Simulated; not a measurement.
# Geometry relaxation of Cu8O (part 1 of 2)

- system: Cu8O (Cmmm, 9 atoms in the cell)
- method: DFT r2SCAN, scalar-relativistic, plane waves, PAW, no spin polarisation

The structure derives from a Materials Project entry. It belongs to a series of runs on one base structure; here: structure listed in a database for this formula (Cmmm, No. 65).

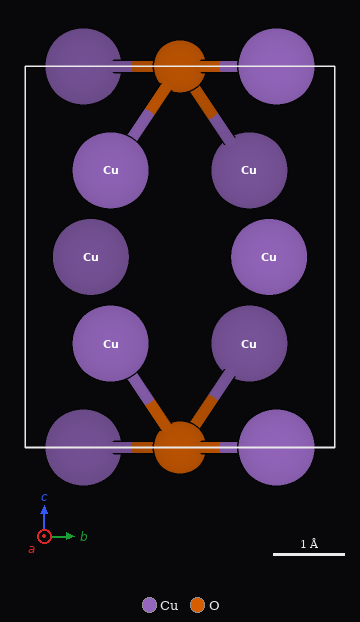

The starting structure (ball-and-stick view of the cell of the calculation, along the a axis). An atom can appear more than once, as a periodic image.

Input:
```yaml
crystal:
  lattice:
    - [3.087784, -3.15959, 0.0]
    - [3.087784, 3.15959, 0.0]
    - [0.0, 0.0, 5.436576]
  atoms:
    - { symbol: Cu, position: [0.78791, 0.78791, 0.5] }
    - { symbol: Cu, position: [0.21209, 0.21209, 0.5] }
    - { symbol: Cu, position: [0.811801, 0.811801, 0.0] }
    - { symbol: Cu, position: [0.188199, 0.188199, 0.0] }
    - { symbol: Cu, position: [0.275838, 0.724162, 0.272837] }
    - { symbol: Cu, position: [0.275838, 0.724162, 0.727163] }
    - { symbol: Cu, position: [0.724162, 0.275838, 0.727163] }
    - { symbol: Cu, position: [0.724162, 0.275838, 0.272837] }
    - { symbol: O, position: [0.5, 0.5, 0.0] }
basis:
  ecutwfc: 500
kpoints:
  mp_grid: { grid: [8, 8, 8] }
hamiltonian:
  xc: r2scan
scf:
  occupations: { method: gaussian, width: 0.1 }
output:
  forces: true
  stress: true
  eigenvalues: true
relax:
  adjacent_minimum: "off"
  f_tol: 0.01
  max_steps: 80
  cell: { stress_tol: 0.05 }
```

Machine: 1 thread of Arm Neoverse V2, 24 GiB of memory available, shared host.

Launch command:
```bash
dft run input.yaml --threads 1 --pin off --max-ram 3072MiB --backend cpu --events-out ev --progress --plain --runs-dir out
```

Log:
```
Engine: dft, aarch64-unknown-linux-gnu
Pseudopotentials: kind: paw
Pseudopotential: Cu, paw, valence charge 19, recommended cutoff 500 eV (meta_gga), Cu.paw
Pseudopotential: O, paw, valence charge 6, recommended cutoff 500 eV (meta_gga), O.paw
Functional definition: r2SCAN
  parameter k0 = 0.174
  parameter k1 = 0.065
  parameter a1 = 4.9479
  exchange = r2scan_x(k0 = k0, k1 = k1, a1 = a1)
  correlation = r2scan_c
Crystal: 9 atoms, lattice volume = 106.080 Å³
Basis set: ecut = 500 eV, 2667 PW (Γ), exchange–correlation on 144×144×160 points (64 copies of the dense FFT grid, shifted against one another)
Bands: 95, of which v1, the nominal top of the filled ones, is band 79 counted from 1 (78 counted from 0)
Symmetry: 8 space group operations
Space group: Cmmm (ITA 65), of the structure as read, at distance tolerance 4.7e-5 Å
k-points: 105 of 512
Non-local potential: Cu, projectors of the file, l = 0: 3, l = 1: 2, l = 2: 3, l = 3: 1
Non-local potential: O, projectors of the file, l = 0: 2, l = 1: 2, l = 2: 1
PAW form: soft (Blöchl's): semilocal exchange-correlation on the pseudo side does not see the compensation charge
PAW frozen core: Cu, regenerated for the run's functional (the file was generated under x = pbe(κ = 0.804, μ = 0.2195149727645171), c = pbe(β = 0.06672455060314922))
PAW frozen core: O, regenerated for the run's functional (the file was generated under x = pbe(κ = 0.804, μ = 0.2195149727645171), c = pbe(β = 0.06672455060314922))
PAW one-centre angular grid: Cu, 590 points (default); XC on 160 Gauss nodes
PAW one-centre angular grid: O, 302 points (default); XC on 160 Gauss nodes
Initial density: superposition of atomic densities (neutral atoms: chi_scale 0, normalization atom), corrected by the library's trained network
Initial wavefunctions: pseudopotential atomic-orbital guess
Functional: x = r2scan, c = r2scan; τ floored in thin density (d = 2e-4 eV/Å³)
SCF iter   1: F=—  HF=-53616.413459 eV  |F-HF|=—  |Δ(HF+E_count)|=         —  Δρ=4.26e-2  dr2=1.13e0  dr2_τ=4.12e-2  ethr=1.77e-3  ⟨swp⟩=5.0  Hψ=30145  notcnv=0  defer=484
preconditioner: auto → Kerker (q_TF=auto, 2.916 Å⁻¹)  [metal: Δε(μ)=0.051 eV  Ē_g=10.716 eV  σ=0.100 eV  W_gap=0.28  n_scr=40 (ndim 8)  ℏωp=35.0 eV  f_vac=0.000  D(μ)=1.36/eV (n_scr^D=6)]
SCF iter   2: F=—  HF=-53616.313791 eV  |F-HF|=—  |Δ(HF+E_count)|=   9.97e-2  Δρ=1.41e-2  dr2=9.45e-2  dr2_τ=1.32e-2  ethr=7.14e-4  ⟨swp⟩=2.0  Hψ=16535  notcnv=0  defer=1041
SCF iter   3: F=—  HF=-53616.248001 eV  |F-HF|=—  |Δ(HF+E_count)|=   6.58e-2  Δρ=1.02e-2  dr2=9.23e-2  dr2_τ=7.29e-4  ethr=5.98e-5  ⟨swp⟩=2.0  Hψ=17658  notcnv=0  defer=1041
SCF iter   4: F=—  HF=-53616.229888 eV  |F-HF|=—  |Δ(HF+E_count)|=   1.81e-2  Δρ=3.13e-3  dr2=1.06e-2  dr2_τ=2.11e-4  ethr=5.84e-5  ⟨swp⟩=1.0  Hψ=11553  notcnv=0  defer=1038
SCF iter   5: F=—  HF=-53616.231425 eV  |F-HF|=—  |Δ(HF+E_count)|=   1.54e-3  Δρ=3.41e-3  dr2=1.24e-2  dr2_τ=8.90e-5  ethr=6.74e-6  ⟨swp⟩=2.0  Hψ=17361  notcnv=0  defer=1038
SCF iter   6: F=—  HF=-53616.230929 eV  |F-HF|=—  |Δ(HF+E_count)|=   4.96e-4  Δρ=1.23e-3  dr2=2.75e-3  dr2_τ=4.36e-5  ethr=6.74e-6  ⟨swp⟩=2.1  Hψ=11851  notcnv=0  defer=1038
SCF iter   7: F=—  HF=-53616.230678 eV  |F-HF|=—  |Δ(HF+E_count)|=   2.51e-4  Δρ=6.52e-4  dr2=6.53e-4  dr2_τ=1.70e-5  ethr=1.74e-6  ⟨swp⟩=2.0  Hψ=13862  notcnv=0  defer=1038
SCF iter   8: F=—  HF=-53616.230698 eV  |F-HF|=—  |Δ(HF+E_count)|=   1.98e-5  Δρ=6.05e-4  dr2=3.55e-4  dr2_τ=4.32e-6  ethr=4.14e-7  ⟨swp⟩=2.0  Hψ=13396  notcnv=0  defer=1038
SCF iter   9: F=—  HF=-53616.230661 eV  |F-HF|=—  |Δ(HF+E_count)|=   3.66e-5  Δρ=1.85e-4  dr2=4.57e-5  dr2_τ=7.40e-7  ethr=2.24e-7  ⟨swp⟩=2.0  Hψ=12714  notcnv=0  defer=1038
SCF iter  10: F=—  HF=-53616.230671 eV  |F-HF|=—  |Δ(HF+E_count)|=   9.67e-6  Δρ=8.20e-5  dr2=7.50e-6  dr2_τ=1.28e-7  ethr=2.89e-8  ⟨swp⟩=2.0  Hψ=13777  notcnv=0  defer=1038
SCF iter  11: F=—  HF=-53616.230673 eV  |F-HF|=—  |Δ(HF+E_count)|=   1.85e-6  Δρ=2.10e-5  dr2=5.68e-7  dr2_τ=1.06e-8  ethr=4.75e-9  ⟨swp⟩=2.0  Hψ=13761  notcnv=0  defer=1038
SCF iter  12: F=—  HF=-53616.230673 eV  |F-HF|=—  |Δ(HF+E_count)|=   5.10e-7  Δρ=4.07e-5  dr2=1.11e-6  dr2_τ=1.36e-8  ethr=3.60e-10  ⟨swp⟩=2.0  Hψ=16647  notcnv=0  defer=1038
SCF iter  13: F=—  HF=-53616.230673 eV  |F-HF|=—  |Δ(HF+E_count)|=   1.71e-7  Δρ=2.88e-5  dr2=5.33e-7  dr2_τ=5.15e-9  ethr=3.60e-10  ⟨swp⟩=2.0  Hψ=17035  notcnv=0  defer=1038
SCF iter  14: F=-53616.230673 eV  HF=-53616.230673 eV  |F-HF|=6.96e-8  |Δ(HF+E_count)|=   9.08e-8  Δρ=1.08e-5  dr2=8.11e-8  dr2_τ=2.21e-9  ethr=6.33e-11  ⟨swp⟩=7.2  Hψ=46044  notcnv=0
SCF 1 converged in 14 iterations: F = -53616.230673 eV  dr2 = 8.11e-8
  greatest PAW one-centre occupation: 1.000 electrons in one spin orbital (limit 2), on the Cu atom at site 7 (counted from 0), in its partial waves of l = 0
relax step   1: F+E_penalty+E_count = -53616.23067276 eV  Δ(F+E_penalty+E_count) = +0.000e0 eV  max|allowed force component| = 1.331e-1 eV/Å  Δτ_max = 0.0000 Å  P = -3.879 GPa  Ω = 106.080 Å³  (14 SCF iters, dr2 threshold 1.00e-7 eV, accepted)
Crystal: 9 atoms, lattice volume = 104.549 Å³
Basis set: ecut = 500 eV, 2639 PW (Γ), exchange–correlation on 144×144×160 points (64 copies of the dense FFT grid, shifted against one another)
Initial density: handed on by an earlier stage of this run
Initial wavefunctions: those handed on with the density
iter 1 solved again at ethr=1.89e-5 eV; its pass at ethr=3.10e-3 eV (dr2=2.99e-2 eV) is discarded
SCF iter   1: F=—  HF=-53616.233675 eV  |F-HF|=—  |Δ(HF+E_count)|=         —  Δρ=6.05e-3  dr2=2.85e-2  dr2_τ=2.32e-2  ethr=1.89e-5  ⟨swp⟩=1.9  Hψ=35730  notcnv=0
preconditioner: auto → Kerker (q_TF=auto, 2.923 Å⁻¹)  [metal: Δε(μ)=0.017 eV  Ē_g=10.607 eV  σ=0.100 eV  W_gap=0.09  n_scr=40 (ndim 8)  ℏωp=35.2 eV  f_vac=0.000  D(μ)=1.63/eV (n_scr^D=6)]
SCF iter   2: F=—  HF=-53616.263836 eV  |F-HF|=—  |Δ(HF+E_count)|=   3.02e-2  Δρ=3.88e-3  dr2=7.30e-3  dr2_τ=2.83e-4  ethr=1.80e-5  ⟨swp⟩=2.0  Hψ=15435  notcnv=0
SCF iter   3: F=—  HF=-53616.261330 eV  |F-HF|=—  |Δ(HF+E_count)|=   2.51e-3  Δρ=7.35e-4  dr2=1.25e-3  dr2_τ=2.25e-5  ethr=4.62e-6  ⟨swp⟩=2.0  Hψ=14427  notcnv=0
SCF iter   4: F=—  HF=-53616.261331 eV  |F-HF|=—  |Δ(HF+E_count)|=   6.08e-7  Δρ=5.50e-4  dr2=5.67e-4  dr2_τ=9.37e-6  ethr=7.90e-7  ⟨swp⟩=2.0  Hψ=14567  notcnv=0
SCF iter   5: F=—  HF=-53616.261352 eV  |F-HF|=—  |Δ(HF+E_count)|=   2.13e-5  Δρ=5.57e-4  dr2=5.13e-4  dr2_τ=2.70e-6  ethr=3.59e-7  ⟨swp⟩=2.0  Hψ=14256  notcnv=0
SCF iter   6: F=—  HF=-53616.261316 eV  |F-HF|=—  |Δ(HF+E_count)|=   3.61e-5  Δρ=3.84e-4  dr2=1.11e-4  dr2_τ=6.77e-6  ethr=3.25e-7  ⟨swp⟩=2.0  Hψ=13137  notcnv=0
SCF iter   7: F=—  HF=-53616.261293 eV  |F-HF|=—  |Δ(HF+E_count)|=   2.32e-5  Δρ=1.34e-4  dr2=1.77e-5  dr2_τ=4.58e-7  ethr=7.02e-8  ⟨swp⟩=2.3  Hψ=14053  notcnv=0
SCF iter   8: F=—  HF=-53616.261300 eV  |F-HF|=—  |Δ(HF+E_count)|=   7.23e-6  Δρ=1.57e-4  dr2=1.79e-5  dr2_τ=1.55e-7  ethr=1.12e-8  ⟨swp⟩=2.0  Hψ=16052  notcnv=0
SCF iter   9: F=—  HF=-53616.261299 eV  |F-HF|=—  |Δ(HF+E_count)|=   9.81e-7  Δρ=1.21e-4  dr2=1.04e-5  dr2_τ=9.44e-8  ethr=1.12e-8  ⟨swp⟩=2.7  Hψ=14005  notcnv=0
SCF iter  10: F=-53616.261297 eV  HF=-53616.261298 eV  |F-HF|=1.35e-7  |Δ(HF+E_count)|=   1.56e-6  Δρ=1.74e-5  dr2=2.42e-7  dr2_τ=4.68e-9  ethr=5.70e-10  ⟨swp⟩=2.6  Hψ=35143  notcnv=0
SCF 2 converged in 10 iterations: F = -53616.261297 eV  dr2 = 2.42e-7
  greatest PAW one-centre occupation: 1.000 electrons in one spin orbital (limit 2), on the Cu atom at site 6 (counted from 0), in its partial waves of l = 0
relax step   2: F+E_penalty+E_count = -53616.26129742 eV  Δ(F+E_penalty+E_count) = -3.062e-2 eV  max|allowed force component| = 8.399e-2 eV/Å  Δτ_max = 0.0033 Å  P = -1.897 GPa  Ω = 104.549 Å³  energy of the carried Pulay correction = +1.156e-3 eV  (10 SCF iters, dr2 threshold 9.00e-7 eV, accepted)
Crystal: 9 atoms, lattice volume = 103.077 Å³
Basis set: ecut = 500 eV, 2611 PW (Γ), exchange–correlation on 144×144×160 points (64 copies of the dense FFT grid, shifted against one another)
iter 1 solved again at ethr=1.68e-5 eV; its pass at ethr=3.10e-3 eV (dr2=2.66e-2 eV) is discarded
SCF iter   1: F=—  HF=-53616.237621 eV  |F-HF|=—  |Δ(HF+E_count)|=         —  Δρ=5.91e-3  dr2=2.67e-2  dr2_τ=3.26e-2  ethr=1.68e-5  ⟨swp⟩=2.0  Hψ=38694  notcnv=0
preconditioner: auto → Kerker (q_TF=auto, 2.930 Å⁻¹)  [metal: Δε(μ)=0.041 eV  Ē_g=10.725 eV  σ=0.100 eV  W_gap=0.23  n_scr=40 (ndim 8)  ℏωp=35.5 eV  f_vac=0.000  D(μ)=1.66/eV (n_scr^D=6)]
SCF iter   2: F=—  HF=-53616.274751 eV  |F-HF|=—  |Δ(HF+E_count)|=   3.71e-2  Δρ=3.73e-3  dr2=6.74e-3  dr2_τ=2.82e-4  ethr=1.68e-5  ⟨swp⟩=2.0  Hψ=16190  notcnv=0
SCF iter   3: F=—  HF=-53616.272445 eV  |F-HF|=—  |Δ(HF+E_count)|=   2.31e-3  Δρ=8.02e-4  dr2=1.32e-3  dr2_τ=2.41e-5  ethr=4.27e-6  ⟨swp⟩=2.0  Hψ=14434  notcnv=0
SCF iter   4: F=—  HF=-53616.272440 eV  |F-HF|=—  |Δ(HF+E_count)|=   4.88e-6  Δρ=5.67e-4  dr2=5.94e-4  dr2_τ=1.24e-5  ethr=8.35e-7  ⟨swp⟩=2.0  Hψ=14589  notcnv=0
SCF iter   5: F=—  HF=-53616.272449 eV  |F-HF|=—  |Δ(HF+E_count)|=   9.40e-6  Δρ=5.81e-4  dr2=5.27e-4  dr2_τ=2.97e-6  ethr=3.76e-7  ⟨swp⟩=2.0  Hψ=14269  notcnv=0
SCF iter   6: F=—  HF=-53616.272408 eV  |F-HF|=—  |Δ(HF+E_count)|=   4.18e-5  Δρ=3.94e-4  dr2=1.15e-4  dr2_τ=6.01e-6  ethr=3.33e-7  ⟨swp⟩=2.0  Hψ=13770  notcnv=0
SCF iter   7: F=—  HF=-53616.272384 eV  |F-HF|=—  |Δ(HF+E_count)|=   2.35e-5  Δρ=1.34e-4  dr2=1.90e-5  dr2_τ=4.51e-7  ethr=7.30e-8  ⟨swp⟩=2.0  Hψ=13590  notcnv=0
SCF iter   8: F=—  HF=-53616.272388 eV  |F-HF|=—  |Δ(HF+E_count)|=   3.64e-6  Δρ=1.13e-4  dr2=9.09e-6  dr2_τ=6.83e-8  ethr=1.20e-8  ⟨swp⟩=2.0  Hψ=14893  notcnv=0
SCF iter   9: F=—  HF=-53616.272389 eV  |F-HF|=—  |Δ(HF+E_count)|=   1.06e-6  Δρ=1.19e-4  dr2=9.69e-6  dr2_τ=6.04e-8  ethr=5.75e-9  ⟨swp⟩=2.0  Hψ=14116  notcnv=0
SCF iter  10: F=-53616.272387 eV  HF=-53616.272387 eV  |F-HF|=2.54e-7  |Δ(HF+E_count)|=   1.68e-6  Δρ=2.15e-5  dr2=4.26e-7  dr2_τ=6.77e-9  ethr=5.70e-10  ⟨swp⟩=3.2  Hψ=36732  notcnv=0
SCF 3 converged in 10 iterations: F = -53616.272387 eV  dr2 = 4.26e-7
relax step   3: F+E_penalty+E_count = -53616.27238692 eV  Δ(F+E_penalty+E_count) = -1.109e-2 eV  max|allowed force component| = 1.973e-2 eV/Å  Δτ_max = 0.0073 Å  P = +0.189 GPa  Ω = 103.077 Å³  energy of the carried Pulay correction = +2.283e-3 eV  (10 SCF iters, dr2 threshold 9.00e-7 eV, accepted)
Crystal: 9 atoms, lattice volume = 103.153 Å³
iter 1 solved again at ethr=7.81e-8 eV; its pass at ethr=3.10e-3 eV (dr2=1.23e-4 eV) is discarded
SCF iter   1: F=—  HF=-53616.271492 eV  |F-HF|=—  |Δ(HF+E_count)|=         —  Δρ=4.66e-4  dr2=1.18e-4  dr2_τ=1.55e-3  ethr=7.81e-8  ⟨swp⟩=2.1  Hψ=37781  notcnv=0
preconditioner: auto → Kerker (q_TF=auto, 2.929 Å⁻¹)  [metal: Δε(μ)=0.028 eV  Ē_g=10.748 eV  σ=0.100 eV  W_gap=0.16  n_scr=40 (ndim 8)  ℏωp=35.4 eV  f_vac=0.000  D(μ)=1.65/eV (n_scr^D=6)]
SCF iter   2: F=—  HF=-53616.272685 eV  |F-HF|=—  |Δ(HF+E_count)|=   1.19e-3  Δρ=2.82e-4  dr2=4.14e-5  dr2_τ=1.88e-6  ethr=7.50e-8  ⟨swp⟩=2.0  Hψ=18283  notcnv=0
SCF iter   3: F=—  HF=-53616.272675 eV  |F-HF|=—  |Δ(HF+E_count)|=   9.72e-6  Δρ=1.22e-4  dr2=1.05e-5  dr2_τ=2.33e-7  ethr=2.62e-8  ⟨swp⟩=2.0  Hψ=14358  notcnv=0
SCF iter   4: F=—  HF=-53616.272676 eV  |F-HF|=—  |Δ(HF+E_count)|=   4.78e-7  Δρ=7.06e-5  dr2=4.06e-6  dr2_τ=5.87e-8  ethr=6.64e-9  ⟨swp⟩=2.0  Hψ=15188  notcnv=0
SCF iter   5: F=—  HF=-53616.272679 eV  |F-HF|=—  |Δ(HF+E_count)|=   2.64e-6  Δρ=1.20e-4  dr2=9.24e-6  dr2_τ=6.68e-8  ethr=2.57e-9  ⟨swp⟩=2.0  Hψ=17645  notcnv=0  recentre
SCF iter   6: F=—  HF=-53616.272677 eV  |F-HF|=—  |Δ(HF+E_count)|=   1.79e-6  Δρ=2.61e-5  dr2=6.69e-7  dr2_τ=6.12e-9  ethr=2.57e-9  ⟨swp⟩=2.0  Hψ=17662  notcnv=0
SCF iter   7: F=-53616.272677 eV  HF=-53616.272677 eV  |F-HF|=2.84e-8  |Δ(HF+E_count)|=   5.41e-8  Δρ=6.59e-6  dr2=6.08e-8  dr2_τ=5.10e-10  ethr=1.36e-10  ⟨swp⟩=3.0  Hψ=36594  notcnv=0
SCF 4 converged in 7 iterations: F = -53616.272677 eV  dr2 = 6.08e-8
relax step   4: F+E_penalty+E_count = -53616.27267678 eV  Δ(F+E_penalty+E_count) = -2.899e-4 eV  max|allowed force component| = 1.175e-2 eV/Å  Δτ_max = 0.0019 Å  P = +0.079 GPa  Ω = 103.153 Å³  energy of the carried Pulay correction = +2.224e-3 eV  (7 SCF iters, dr2 threshold 2.15e-7 eV, accepted)
Crystal: 9 atoms, lattice volume = 103.206 Å³
Basis set: ecut = 500 eV, 2603 PW (Γ), exchange–correlation on 144×144×160 points (64 copies of the dense FFT grid, shifted against one another)
iter 1 solved again at ethr=1.26e-7 eV; its pass at ethr=3.10e-3 eV (dr2=1.99e-4 eV) is discarded
SCF iter   1: F=—  HF=-53616.269665 eV  |F-HF|=—  |Δ(HF+E_count)|=         —  Δρ=5.89e-4  dr2=1.95e-4  dr2_τ=4.10e-3  ethr=1.26e-7  ⟨swp⟩=2.2  Hψ=38635  notcnv=0
preconditioner: auto → Kerker (q_TF=auto, 2.929 Å⁻¹)  [metal: Δε(μ)=0.031 eV  Ē_g=10.743 eV  σ=0.100 eV  W_gap=0.17  n_scr=40 (ndim 8)  ℏωp=35.4 eV  f_vac=0.000  D(μ)=1.67/eV (n_scr^D=6)]
SCF iter   2: F=—  HF=-53616.272866 eV  |F-HF|=—  |Δ(HF+E_count)|=   3.20e-3  Δρ=2.89e-4  dr2=5.31e-5  dr2_τ=3.58e-6  ethr=1.23e-7  ⟨swp⟩=2.0  Hψ=18292  notcnv=0
SCF iter   3: F=—  HF=-53616.272849 eV  |F-HF|=—  |Δ(HF+E_count)|=   1.76e-5  Δρ=1.98e-4  dr2=2.64e-5  dr2_τ=4.31e-7  ethr=3.36e-8  ⟨swp⟩=2.0  Hψ=14284  notcnv=0
SCF iter   4: F=—  HF=-53616.272857 eV  |F-HF|=—  |Δ(HF+E_count)|=   8.19e-6  Δρ=1.10e-4  dr2=1.18e-5  dr2_τ=1.85e-7  ethr=1.67e-8  ⟨swp⟩=2.0  Hψ=13580  notcnv=0
SCF iter   5: F=—  HF=-53616.272861 eV  |F-HF|=—  |Δ(HF+E_count)|=   4.00e-6  Δρ=1.38e-4  dr2=1.11e-5  dr2_τ=1.06e-7  ethr=7.50e-9  ⟨swp⟩=2.0  Hψ=14399  notcnv=0
SCF iter   6: F=—  HF=-53616.272859 eV  |F-HF|=—  |Δ(HF+E_count)|=   2.05e-6  Δρ=2.60e-5  dr2=1.12e-6  dr2_τ=2.09e-8  ethr=7.00e-9  ⟨swp⟩=2.0  Hψ=14254  notcnv=0
SCF iter   7: F=—  HF=-53616.272859 eV  |F-HF|=—  |Δ(HF+E_count)|=   4.70e-8  Δρ=1.09e-5  dr2=3.31e-7  dr2_τ=1.51e-9  ethr=7.12e-10  ⟨swp⟩=2.1  Hψ=14036  notcnv=0
SCF iter   8: F=—  HF=-53616.272859 eV  |F-HF|=—  |Δ(HF+E_count)|=   1.29e-8  Δρ=1.70e-5  dr2=2.43e-7  dr2_τ=1.10e-9  ethr=2.10e-10  ⟨swp⟩=2.0  Hψ=14352  notcnv=0
SCF iter   9: F=—  HF=-53616.272859 eV  |F-HF|=—  |Δ(HF+E_count)|=   3.50e-8  Δρ=6.74e-6  dr2=5.29e-8  dr2_τ=5.72e-10  ethr=1.54e-10  ⟨swp⟩=2.0  Hψ=13659  notcnv=0
SCF iter  10: F=-53616.272859 eV  HF=-53616.272859 eV  |F-HF|=1.84e-9  |Δ(HF+E_count)|=   3.89e-9  Δρ=1.98e-6  dr2=5.83e-9  dr2_τ=6.43e-11  ethr=3.30e-11  ⟨swp⟩=4.0  Hψ=31725  notcnv=0
SCF 5 converged in 10 iterations: F = -53616.272859 eV  dr2 = 5.83e-9
relax step   5: F+E_penalty+E_count = -53616.27285879 eV  Δ(F+E_penalty+E_count) = -1.820e-4 eV  max|allowed force component| = 5.033e-3 eV/Å  Δτ_max = 0.0032 Å  P = -0.003 GPa  Ω = 103.206 Å³  energy of the carried Pulay correction = +2.183e-3 eV  (10 SCF iters, dr2 threshold 5.21e-8 eV, accepted)
Basis set: ecut = 500 eV, 2603 PW (Γ), exchange–correlation on 128×128×160 points (64 copies of the dense FFT grid, shifted against one another)
Initial wavefunctions: pseudopotential atomic-orbital guess (no wavefunctions were taken with the density)
iter 1 solved again at ethr=5.16e-9 eV; its pass at ethr=3.10e-3 eV (dr2=8.16e-6 eV) is discarded
SCF iter   1: F=—  HF=-53616.270935 eV  |F-HF|=—  |Δ(HF+E_count)|=         —  Δρ=7.63e-5  dr2=1.38e-6  dr2_τ=2.54e-6  ethr=5.16e-9  ⟨swp⟩=3.4  Hψ=60377  notcnv=0
preconditioner: auto → Kerker (q_TF=auto, 2.929 Å⁻¹)  [metal: Δε(μ)=0.029 eV  Ē_g=10.742 eV  σ=0.100 eV  W_gap=0.16  n_scr=40 (ndim 8)  ℏωp=35.4 eV  f_vac=0.000  D(μ)=1.67/eV (n_scr^D=6)]
SCF iter   2: F=—  HF=-53616.270938 eV  |F-HF|=—  |Δ(HF+E_count)|=   2.87e-6  Δρ=9.39e-5  dr2=4.45e-6  dr2_τ=2.54e-7  ethr=8.74e-10  ⟨swp⟩=2.0  Hψ=17436  notcnv=0
SCF iter   3: F=—  HF=-53616.270938 eV  |F-HF|=—  |Δ(HF+E_count)|=   4.98e-7  Δρ=2.85e-5  dr2=2.47e-7  dr2_τ=8.61e-8  ethr=8.74e-10  ⟨swp⟩=2.0  Hψ=18276  notcnv=0
SCF iter   4: F=—  HF=-53616.270938 eV  |F-HF|=—  |Δ(HF+E_count)|=   3.74e-7  Δρ=9.02e-6  dr2=4.63e-8  dr2_τ=1.36e-9  ethr=1.56e-10  ⟨swp⟩=2.0  Hψ=18287  notcnv=0
SCF iter   5: F=—  HF=-53616.270938 eV  |F-HF|=—  |Δ(HF+E_count)|=   8.20e-8  Δρ=1.25e-5  dr2=9.69e-8  dr2_τ=6.95e-10  ethr=2.93e-11  ⟨swp⟩=2.0  Hψ=18215  notcnv=0
SCF iter   6: F=—  HF=-53616.270938 eV  |F-HF|=—  |Δ(HF+E_count)|=   7.95e-9  Δρ=2.98e-6  dr2=2.44e-9  dr2_τ=1.07e-9  ethr=2.93e-11  ⟨swp⟩=2.0  Hψ=18270  notcnv=0
SCF iter   7: F=—  HF=-53616.270938 eV  |F-HF|=—  |Δ(HF+E_count)|=   5.42e-9  Δρ=1.08e-6  dr2=5.79e-10  dr2_τ=1.61e-10  ethr=1.54e-12  ⟨swp⟩=2.0  Hψ=14916  notcnv=0
SCF iter   8: F=—  HF=-53616.270938 eV  |F-HF|=—  |Δ(HF+E_count)|=  9.46e-10  Δρ=5.21e-7  dr2=2.90e-10  dr2_τ=2.72e-12  ethr=1.00e-12  ⟨swp⟩=2.0  Hψ=14878  notcnv=0
SCF iter   9: F=—  HF=-53616.270938 eV  |F-HF|=—  |Δ(HF+E_count)|=  8.00e-11  Δρ=7.23e-7  dr2=3.81e-10  dr2_τ=2.84e-12  ethr=1.00e-12  ⟨swp⟩=2.3  Hψ=14192  notcnv=0
SCF iter  10: F=-53616.270938 eV  HF=-53616.270938 eV  |F-HF|=1.46e-11  |Δ(HF+E_count)|=  5.82e-11  Δρ=1.74e-7  dr2=4.18e-11  dr2_τ=2.29e-12  ethr=1.00e-12  ⟨swp⟩=3.0  Hψ=33297  notcnv=0
SCF 6 converged in 10 iterations: F = -53616.270938 eV  dr2 = 4.18e-11
relax step   6: F+E_penalty+E_count = -53616.27093817 eV  Δ(F+E_penalty+E_count) = +1.921e-3 eV  max|allowed force component| = 5.023e-3 eV/Å  Δτ_max = 0.0000 Å  P = -0.025 GPa  Ω = 103.206 Å³  stress off target by 4.30e-2 GPa  SCF on the basis re-selected at this cell (its energy is not comparable with the rows above)  (10 SCF iters)
```
